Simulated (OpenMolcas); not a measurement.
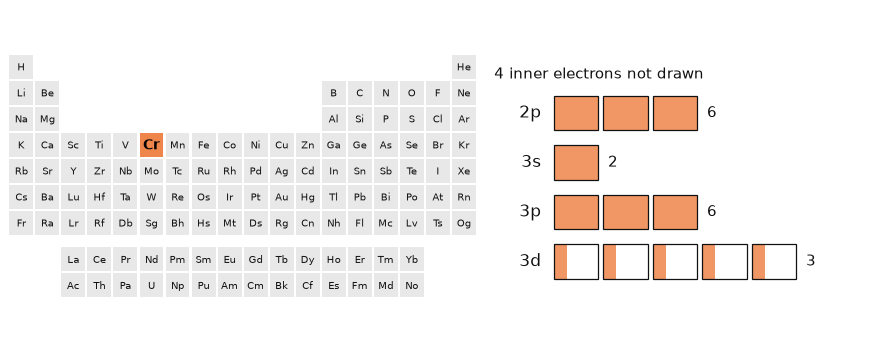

Left, the place of chromium in the periodic table; right, the outer shells of the leading configuration of the lowest level: a box for each of the 2l + 1 orbitals, shaded by the share of the shell that is filled, with the electron count at the right.

# Multiconfigurational calculation: Cr³⁺ (part 1 of 2)

- system: Cr³⁺.
- method: state-averaged CASSCF, active space 3 electrons in the shell 3d, basis ANO-RCC-MB, DKH2 scalar Hamiltonian, spin-orbit coupling by RASSI with atomic mean-field integrals (OpenMolcas)

**Input file**
```
&GATEWAY
Coord
1

Cr 0.0 0.0 0.0
Basis=ANO-RCC-MB
Group=XYZ
NoMove
AngMom=0.0 0.0 0.0
AMFI
&SEWARD
&RASSCF
FileOrb=start.orb
Symmetry=1
Spin=4
nActEl=3 0 0
Inactive=3 6
Ras2=5 0
CIRoot=10 10 1
SDav=10
CIMx=300
Iter=120 100
PrWF=0.3
OrbListing=Nothing
MaxOrb=0
Atom
>>> COPY $Project.JobIph JOB001
&RASSCF
FileOrb=start.orb
Symmetry=1
Spin=2
nActEl=3 0 0
Inactive=3 6
Ras2=5 0
CIRoot=40 40 1
SDav=40
CIMx=300
Iter=120 100
PrWF=0.3
OrbListing=Nothing
MaxOrb=0
Atom
>>> COPY $Project.JobIph JOB002
&RASSI
NrOfJobIphs=2 10 40
1 2 3 4 5 6 7 8 9 10
1 2 3 4 5 6 7 8 9 10 11 12 13 14 15 16 17 18 19 20 21 22 23 24 25 26 27
28 29 30 31 32 33 34 35 36 37 38 39 40
IphNames
JOB001
JOB002
EJob
SpinOrbit
DIPRint=1.0
SOCoupling=1000.0
Subsets=2
MEES
Property=10
'ANGMOM' 1 'ANGMOM' 2 'ANGMOM' 3 'MLTPL  1' 1 'MLTPL  1' 2 'MLTPL  1' 3
'AMFI' 1 'AMFI' 2 'AMFI' 3 'MLTPL  2' 6
SOProperty=3
'ANGMOM' 1 'ANGMOM' 2 'ANGMOM' 3
```

The file start.orb holds starting orbitals from an earlier step. A driver script formed the levels outside the program, from RASSI's spin-orbit matrix and the active-space energies, averaged over the components of each term or state.

Hardware: 1 CPU thread, shared host.

**The program's output (extracts)**
```
--- SEWARD ---
Basis set label: CR.ANO-RCC...4S3P1D.

      Electronic valence basis set:
      ------------------
      Associated Effective Charge  24.000000 au
      Associated Actual Charge     24.000000 au
      Nuclear Model: Point charge

      Shell  nPrim  nBasis  Cartesian Spherical Contaminant
         s      21       4        X
         p      15       3        X
         d      10       1                 X
                  Relativistic Douglas-Kroll-Hess integrals:
                    - DKH order of Hamiltonian: 2
                    - DKH order of Properties : 0
                  Atomic mean-field integrals
--- RASSCF ---
Wave function specifications:
      -----------------------------

      Number of closed shell electrons          18
      Number of electrons in active shells       3
      Max number of holes in RAS1 space          0
      Max nr of electrons in RAS3 space          0
      Number of inactive orbitals                9
      Number of active orbitals                  5
      Number of secondary orbitals               4
      Spin quantum number                      1.5
      State symmetry                             1
Orbital specifications:
      -----------------------

      Symmetry species                           1   2
                                                ag  au
      Frozen orbitals                            0   0
      Inactive orbitals                          3   6
      Active orbitals                            5   0
      RAS1 orbitals                              0   0
      RAS2 orbitals                              5   0
      RAS3 orbitals                              0   0
      Secondary orbitals                         1   3
      Deleted orbitals                           0   0
      Number of basis functions                  9   9
      Number of CSFs                            10
      Number of root(s) required                10
      Iter CI   SX   CI       RASSCF       Energy    max ROT     max BLB   max BLB  Level Ln srch  Step   QN
          iter iter root      energy       change     param      element    value   shift minimum  type update
 Nr of preliminary CI iterations:   1
      Total energies have been shifted. Add                -1000.00 au
        1   1    4    0   -47.48054564    0.00E+00   4.37E-02    5   8 2  2.78E-01*  0.00   0.00    SX    NO
        2   1    4    0   -47.52381131   -4.33E-02* -3.11E-03    5   8 2  1.94E-02*  0.00   0.00    SX    NO
        3   1    3    0   -47.52402944   -2.18E-04*  2.12E-04    5   8 2  1.32E-03*  0.00   0.00    SX    NO
        4   1    3    0   -47.52403047   -1.03E-06* -1.46E-05    5   8 2  9.07E-05   0.00   0.00    SX    NO
        5   1    2    0   -47.52403048   -4.96E-09   1.08E-06    4   7 2  6.23E-06   0.00   1.07    QN   YES
      Convergence after  5 iterations
        6   1    2    0   -47.52403048   -2.46E-11   1.08E-06    2   8 2  8.12E-08   0.00   1.07    QN   YES
      Natural orbitals and occupation numbers for root  1
      sym 1:   1.000000   0.904430   0.904430   0.095570   0.095570
      Natural orbitals and occupation numbers for root  2
      sym 1:   1.000000   0.952016   0.047984   0.952016   0.047984
      Natural orbitals and occupation numbers for root  3
      sym 1:   0.218635   0.781365   1.000000   0.781365   0.218635
::    RASSCF root number  1 Total energy:  -1047.54291575
::    RASSCF root number  2 Total energy:  -1047.54291575
::    RASSCF root number  3 Total energy:  -1047.54291575
::    RASSCF root number  4 Total energy:  -1047.54291575
::    RASSCF root number  5 Total energy:  -1047.54291575
::    RASSCF root number  6 Total energy:  -1047.54291575
::    RASSCF root number  7 Total energy:  -1047.54291575
::    RASSCF root number  8 Total energy:  -1047.47996484
::    RASSCF root number  9 Total energy:  -1047.47996484
::    RASSCF root number 10 Total energy:  -1047.47996484
--- RASSCF ---
Wave function specifications:
      -----------------------------

      Number of closed shell electrons          18
      Number of electrons in active shells       3
      Max number of holes in RAS1 space          0
      Max nr of electrons in RAS3 space          0
      Number of inactive orbitals                9
      Number of active orbitals                  5
      Number of secondary orbitals               4
      Spin quantum number                      0.5
      State symmetry                             1
Orbital specifications:
      -----------------------

      Symmetry species                           1   2
                                                ag  au
      Frozen orbitals                            0   0
      Inactive orbitals                          3   6
      Active orbitals                            5   0
      RAS1 orbitals                              0   0
      RAS2 orbitals                              5   0
      RAS3 orbitals                              0   0
      Secondary orbitals                         1   3
      Deleted orbitals                           0   0
      Number of basis functions                  9   9
      Number of CSFs                            40
      Number of root(s) required                40
      Iter CI   SX   CI       RASSCF       Energy    max ROT     max BLB   max BLB  Level Ln srch  Step   QN
          iter iter root      energy       change     param      element    value   shift minimum  type update
 Nr of preliminary CI iterations:   1
      Total energies have been shifted. Add                -1000.00 au
        1   1    2    0   -47.43374996    0.00E+00   2.37E-09    3   7 2  8.13E-08   0.00   0.00    SX    NO
        2   1    1    0   -47.43374996   -1.36E-12   0.00E+00    3   9 1  1.61E-09   0.00   0.00    SX    NO
        3   1    1    0   -47.43374996    4.55E-13   0.00E+00    3   9 1  1.61E-09   0.00   0.00    SX    NO
        4   1    1    0   -47.43374996    0.00E+00   0.00E+00    3   9 1  1.61E-09   0.00   0.00    SX    NO
      Convergence after  4 iterations
        5   1    1    0   -47.43374996    2.27E-13   0.00E+00    3   9 1  1.61E-09   0.00   0.00    SX    NO
      Natural orbitals and occupation numbers for root  1
      sym 1:   0.540078   0.715209   0.638964   0.661403   0.444346
      Natural orbitals and occupation numbers for root  2
      sym 1:   0.451327   0.681311   0.640192   0.704301   0.522869
      Natural orbitals and occupation numbers for root  3
      sym 1:   0.694395   0.428803   0.689778   0.536619   0.650406
::    RASSCF root number  1 Total energy:  -1047.48022100
::    RASSCF root number  2 Total energy:  -1047.48022100
::    RASSCF root number  3 Total energy:  -1047.48022100
::    RASSCF root number  4 Total energy:  -1047.48022100
::    RASSCF root number  5 Total energy:  -1047.48022100
::    RASSCF root number  6 Total energy:  -1047.48022100
::    RASSCF root number  7 Total energy:  -1047.48022100
::    RASSCF root number  8 Total energy:  -1047.48022100
::    RASSCF root number  9 Total energy:  -1047.48022100
::    RASSCF root number 10 Total energy:  -1047.45923736
::    RASSCF root number 11 Total energy:  -1047.45923736
::    RASSCF root number 12 Total energy:  -1047.45923736
::    RASSCF root number 13 Total energy:  -1047.45923736
::    RASSCF root number 14 Total energy:  -1047.45923736
::    RASSCF root number 15 Total energy:  -1047.45923736
::    RASSCF root number 16 Total energy:  -1047.45923736
::    RASSCF root number 17 Total energy:  -1047.45923736
::    RASSCF root number 18 Total energy:  -1047.45923736
::    RASSCF root number 19 Total energy:  -1047.45923736
::    RASSCF root number 20 Total energy:  -1047.45923736
::    RASSCF root number 21 Total energy:  -1047.45923736
::    RASSCF root number 22 Total energy:  -1047.45923736
::    RASSCF root number 23 Total energy:  -1047.45923736
::    RASSCF root number 24 Total energy:  -1047.45210766
::    RASSCF root number 25 Total energy:  -1047.45210766
::    RASSCF root number 26 Total energy:  -1047.45210766
::    RASSCF root number 27 Total energy:  -1047.45210766
::    RASSCF root number 28 Total energy:  -1047.45210766
::    RASSCF root number 29 Total energy:  -1047.39628644
::    RASSCF root number 30 Total energy:  -1047.39628644
```

(Continued in part 2.) Outcome of the run: converged.

The OpenMolcas run behind this took 10 s of wall time on one thread (processor not recorded).
